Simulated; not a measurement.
# Infrared and Raman lines of AgBr

AgBr (space group F4̄3m, No. 216); a = 6.020 Å. The modes were computed with LDA by linear response (a plane-wave cutoff of 1061 eV and 6 × 6 × 6 k-points). Each line is drawn with a width of 8 cm⁻¹, chosen for the plot; the lines are those of transverse modes, and the longitudinal ones of polar modes lie higher.

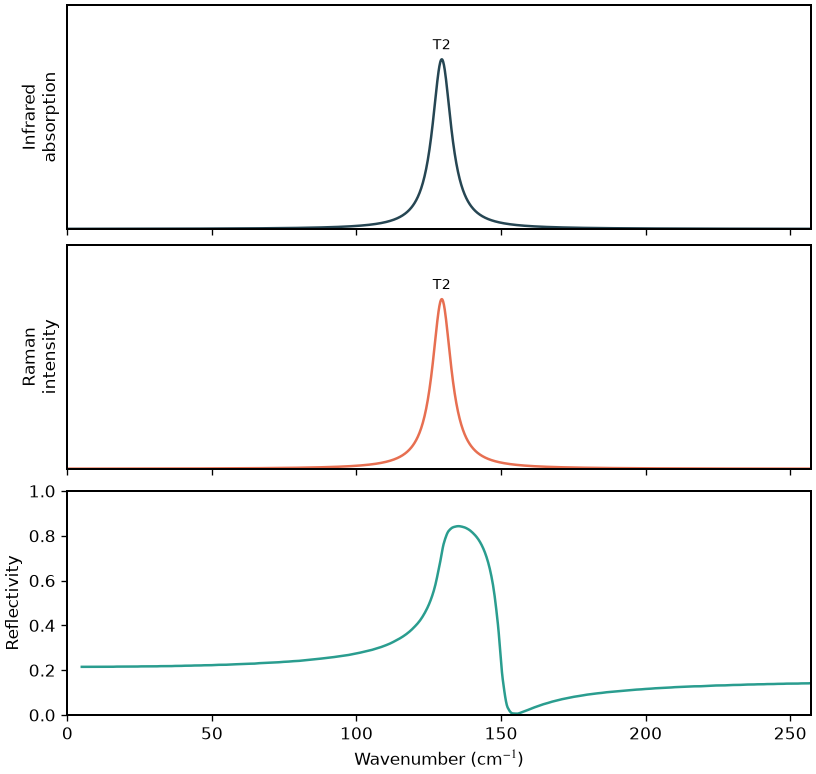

With two atoms in the primitive cell there are 3 optical modes. The two transverse ones lie at 129.5 cm⁻¹; the longitudinal one is lifted by its electric field. The crystal lacks a centre of inversion, which lets a mode appear in both spectra: 130 cm⁻¹. The vibrations raise the dielectric constant from 5.52 (electrons alone) to 7.44. By the Lyddane–Sachs–Teller relation the longitudinal partner of the single infrared mode then lies at 150 cm⁻¹. More than 80 % of the light is reflected from about 130 to 140 cm⁻¹: the reststrahlen band. The reflectivity treats each mode as an oscillator whose damping is assumed to be 2 % of its frequency.

This is not the usual form of AgBr, which has the space group Fm3̄m.

Run time: 2 min on 4 threads of Arm Neoverse V1, shared host (DFPT phonons and Raman tensors, LDA, AgBr, 2 atoms, k-mesh 6×6×6, cutoff 1061.2 eV).
